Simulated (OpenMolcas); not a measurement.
# Run report: Ce³⁺, multiconfigurational calculation

System: Ce³⁺, among 8 point charges of −1 e at 2.34 Å, cube (Oh), whose field is part of the energies.
Method: state-averaged CASSCF, active space 1 electron in the shell 4f, basis ANO-RCC-VDZP, DKH2 scalar Hamiltonian, spin-orbit coupling by RASSI with atomic mean-field integrals (OpenMolcas).

## Input file
```
&GATEWAY
Coord
1

Ce 0.0 0.0 0.0
Basis=ANO-RCC-VDZP
Group=XYZ
NoMove
AngMom=0.0 0.0 0.0
AMFI
XField
4 Angstrom 0
1.351000 1.351000 1.351000 -1.000000
1.351000 1.351000 -1.351000 -1.000000
1.351000 -1.351000 1.351000 -1.000000
1.351000 -1.351000 -1.351000 -1.000000
&SEWARD
&RASSCF
FileOrb=start.orb
Symmetry=2
Spin=2
nActEl=1 0 0
Inactive=15 12
Ras2=0 7
CIRoot=7 7 1
SDav=7
CIMx=300
Iter=120 100
PrWF=0.3
OrbListing=Nothing
MaxOrb=0
>>> COPY $Project.JobIph JOB001
&RASSI
NrOfJobIphs=1 7
1 2 3 4 5 6 7
IphNames
JOB001
EJob
SpinOrbit
DIPRint=1.0
SOCoupling=1000.0
Subsets=2
Property=9
'ANGMOM' 1 'ANGMOM' 2 'ANGMOM' 3 'MLTPL  1' 1 'MLTPL  1' 2 'MLTPL  1' 3
'AMFI' 1 'AMFI' 2 'AMFI' 3
SOProperty=3
'ANGMOM' 1 'ANGMOM' 2 'ANGMOM' 3
```

The file start.orb holds starting orbitals from an earlier step. A driver script formed the levels outside the program, from RASSI's spin-orbit matrix and the active-space energies, averaged over the components of each term or state.

Hardware: 1 thread of Arm Neoverse V2, 128 GiB of memory available, shared host.

Launched with:
```bash
OMP_NUM_THREADS=1 MOLCAS_MEM=2252 MOLCAS_PROJECT=a pymolcas a.inp > a.log  # once for each step of the input, in one work folder
```

## Output (extracts)
```
--- SEWARD ---
Basis set label: CE.ANO-RCC...7S6P4D2F1G.

      Electronic valence basis set:
      ------------------
      Associated Effective Charge  58.000000 au
      Associated Actual Charge     58.000000 au
      Nuclear Model: Point charge

      Shell  nPrim  nBasis  Cartesian Spherical Contaminant
         s      25       7        X
         p      22       6        X
         d      15       4                 X
         f      11       2                 X
         g       4       1                 X
                  Relativistic Douglas-Kroll-Hess integrals:
                    - DKH order of Hamiltonian: 2
                    - DKH order of Properties : 0
                  Atomic mean-field integrals
--- RASSCF ---
Wave function specifications:
      -----------------------------

      Number of closed shell electrons          54
      Number of electrons in active shells       1
      Max number of holes in RAS1 space          0
      Max nr of electrons in RAS3 space          0
      Number of inactive orbitals               27
      Number of active orbitals                  7
      Number of secondary orbitals              34
      Spin quantum number                      0.5
      State symmetry                             2
Orbital specifications:
      -----------------------

      Symmetry species                           1   2
                                                ag  au
      Frozen orbitals                            0   0
      Inactive orbitals                         15  12
      Active orbitals                            0   7
      RAS1 orbitals                              0   0
      RAS2 orbitals                              0   7
      RAS3 orbitals                              0   0
      Secondary orbitals                        21  13
      Deleted orbitals                           0   0
      Number of basis functions                 36  32
      Number of CSFs                             7
      Number of root(s) required                 7
      Iter CI   SX   CI       RASSCF       Energy    max ROT     max BLB   max BLB  Level Ln srch  Step   QN
          iter iter root      energy       change     param      element    value   shift minimum  type update
 Nr of preliminary CI iterations:   1
      Total energies have been shifted. Add                -8000.00 au
        1   1    7    0  -857.45660603    0.00E+00  -6.70E-02   11  24 2 -9.63E-02*  0.55   0.00    SX    NO
        2   1    7    0  -857.47646779   -1.99E-02*  5.59E-03   12  25 1  2.49E-02*  0.64   0.00    SX    NO
        3   1    7    0  -857.47763573   -1.17E-03*  2.74E-03   12  22 2  1.03E-02*  0.64   0.00    SX    NO
        4   1    7    0  -857.47779534   -1.60E-04*  1.19E-03   12  22 2  4.37E-03*  0.64   0.00    SX    NO
        5   1    6    0  -857.47782670   -3.14E-05*  1.04E-03   12  22 2  2.00E-03*  0.65   1.88    LS   YES
        6   1    5    0  -857.47783546   -8.76E-06*  1.51E-04   12  16 2 -5.23E-04*  0.65   1.00    QN   YES
        7   1    5    0  -857.47783617   -7.05E-07*  1.03E-04   12  16 2 -2.92E-04*  0.65   1.68    LS   YES
        8   1    5    0  -857.47783631   -1.38E-07* -5.18E-05   12  25 1  2.14E-04*  0.65   1.00    QN   YES
        9   1    4    0  -857.47783637   -6.70E-08*  3.32E-05   12  16 2 -5.79E-05   0.65   1.35    QN   YES
       10   1    4    0  -857.47783639   -1.30E-08*  6.91E-06   11  24 2 -2.10E-05   0.65   1.20    QN   YES
       11   1    3    0  -857.47783639   -8.62E-10   1.61E-06   12  29 2 -4.98E-06   0.65   1.17    QN   YES
      Convergence after 11 iterations
       12   1    3    0  -857.47783639   -5.28E-11   1.61E-06   12  29 2 -1.15E-06   0.65   1.17    QN   YES
      Natural orbitals and occupation numbers for root  1
      sym 2:   1.000000   0.000000  -0.000000   0.000000   0.000000   0.000000   0.000000
      Natural orbitals and occupation numbers for root  2
      sym 2:   1.000000   0.000000   0.000000   0.000000   0.000000   0.000000   0.000000
      Natural orbitals and occupation numbers for root  3
      sym 2:   0.000000   0.000000  -0.000000   0.000000   1.000000   0.000000  -0.000000
::    RASSCF root number  1 Total energy:  -8857.47887246
::    RASSCF root number  2 Total energy:  -8857.47887246
::    RASSCF root number  3 Total energy:  -8857.47887246
::    RASSCF root number  4 Total energy:  -8857.47791025
::    RASSCF root number  5 Total energy:  -8857.47791025
::    RASSCF root number  6 Total energy:  -8857.47791025
::    RASSCF root number  7 Total energy:  -8857.47450656
--- RASSI ---
SPIN-FREE ENERGIES:
  (Shifted by EMIN (a.u.) =      -8857.4788724636)

 SF State       Relative EMIN(au)   Rel lowest level(eV)    D:o, cm**(-1)      L_eff

     1             0.0000000000        0.0000000000              0.0000         3.0
     2             0.0000000000        0.0000000000              0.0000         3.0
     3             0.0000000000        0.0000000000              0.0000         3.0
     4             0.0009622138        0.0261831709            211.1815         3.0
     5             0.0009622138        0.0261831709            211.1815         3.0
     6             0.0009622138        0.0261831709            211.1815         3.0
     7             0.0043658998        0.1188021851            958.2042         3.0
     Dipole printing threshold changed to   1.00000000E+00
Eigenvalues of complex Hamiltonian:
   -----------------------------------
  (Shifted by EMIN (a.u.) =      -8857.4788724636)

 SO State       Relative EMIN(au)   Rel lowest level(eV)    D:o, cm**(-1)     J-value

     1            -0.0059677417        0.0000000000              0.0000         1.6
     2            -0.0059677417        0.0000000002              0.0000         2.3
     3            -0.0059677417        0.0000000000              0.0000         1.6
     4            -0.0059677417        0.0000000002              0.0000         2.3
     5            -0.0041614492        0.0491517211            396.4354         2.0
     6            -0.0041614492        0.0491517211            396.4354         2.0
     7             0.0047065127        0.2904612585           2342.7280         2.8
     8             0.0047065127        0.2904612585           2342.7280         2.8
     9             0.0053649610        0.3083785485           2487.2407         2.6
    10             0.0053649610        0.3083785485           2487.2407         2.6
    11             0.0053649610        0.3083785487           2487.2407         2.9
    12             0.0053649610        0.3083785487           2487.2407         2.9
    13             0.0079130391        0.3777152867           3046.4792         2.8
    14             0.0079130391        0.3777152867           3046.4792         2.8
Weights of the five most important spin-orbit-free states for each spin-orbit state.

 SO State  Total energy (au)           Spin-free states, spin, and weights
 -------------------------------------------------------------------------------------------------------
    1        -0.005968       1 0.5  0.3888    2 0.5  0.1826    4 0.5  0.1472    3 0.5  0.1097    5 0.5  0.0861
    2        -0.005968       3 0.5  0.3443    2 0.5  0.2715    6 0.5  0.1270    5 0.5  0.1267    4 0.5  0.0652
    3        -0.005968       1 0.5  0.3891    2 0.5  0.1828    4 0.5  0.1466    3 0.5  0.1092    6 0.5  0.0877
    4        -0.005968       3 0.5  0.3449    2 0.5  0.2713    5 0.5  0.1277    6 0.5  0.1250    4 0.5  0.0662
    5        -0.004161       7 0.5  0.2938    4 0.5  0.2354    5 0.5  0.2354    6 0.5  0.2354    2 0.5  0.0000
    6        -0.004161       7 0.5  0.2938    4 0.5  0.2354    5 0.5  0.2354    6 0.5  0.2354    2 0.5  0.0000
    7         0.004707       1 0.5  0.3333    2 0.5  0.3333    3 0.5  0.3333    6 0.5  0.0000    5 0.5  0.0000
    8         0.004707       1 0.5  0.3333    2 0.5  0.3333    3 0.5  0.3333    4 0.5  0.0000    6 0.5  0.0000
    9         0.005365       6 0.5  0.2709    5 0.5  0.2703    3 0.5  0.1614    4 0.5  0.1399    2 0.5  0.1270
   10         0.005365       6 0.5  0.2709    5 0.5  0.2703    3 0.5  0.1614    4 0.5  0.1399    2 0.5  0.1270
   11         0.005365       4 0.5  0.3141    5 0.5  0.1838    6 0.5  0.1832    1 0.5  0.1821    2 0.5  0.0856
   12         0.005365       4 0.5  0.3141    5 0.5  0.1838    6 0.5  0.1832    1 0.5  0.1821    2 0.5  0.0856
```

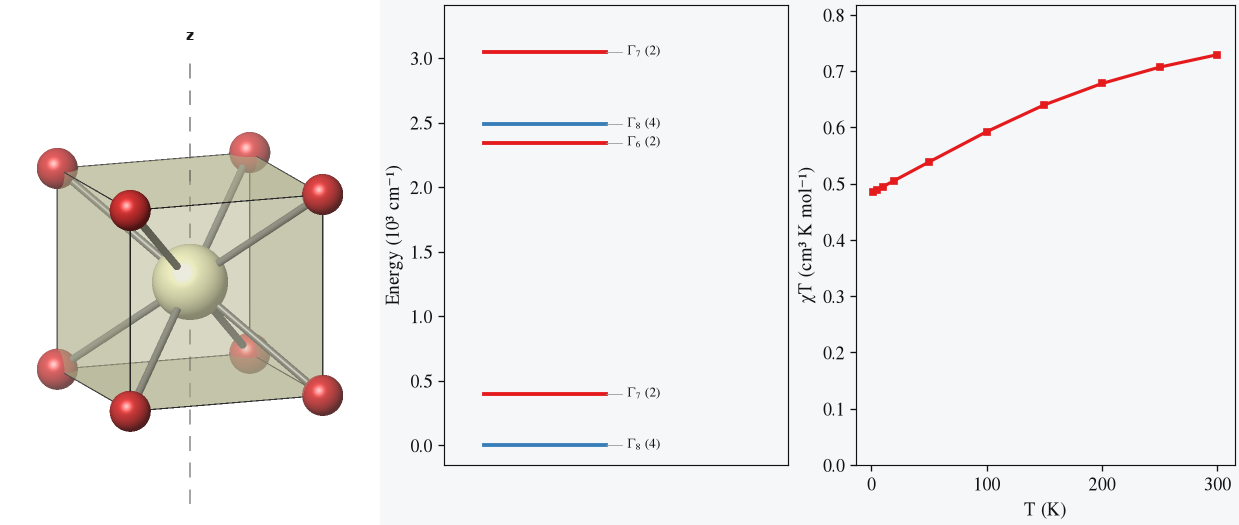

**Figure 1.** Ce³⁺ (4f) among 8 point charges of −1 e at 2.34 Å, arranged as: cube (Oh), with its levels and susceptibility. Labels give the representation in O, Td, D4 or D3 as the site allows (double group for half-integer spin) where it could be assigned and, in brackets, the degeneracy; spin-free states, where drawn, share the zero of the spin-orbit levels. Powder susceptibility by Van Vleck's formula. The ground level is Γ₈, 4-fold degenerate, 100 % from states of spin multiplicity 2, effective J = 2.50, with |mJ| = 1/2 the largest share (50 %). The next level lies at 396 cm⁻¹ (Γ₇). The lowest J multiplet spreads over 396 cm⁻¹. χT is 0.486 cm³ K mol⁻¹ at 2 K and 0.729 at 300 K, an effective moment of 2.42 μB.

## Summary

- outcome: converged
- energy of the lowest spin-free term: −8857.47887 hartree
- energy of the lowest spin-orbit level: −8857.48484 hartree
- largest spread among components of a term: 0.0 cm⁻¹
- wall time: 2 s

## Remarks

Caveats: point charges have no covalency.
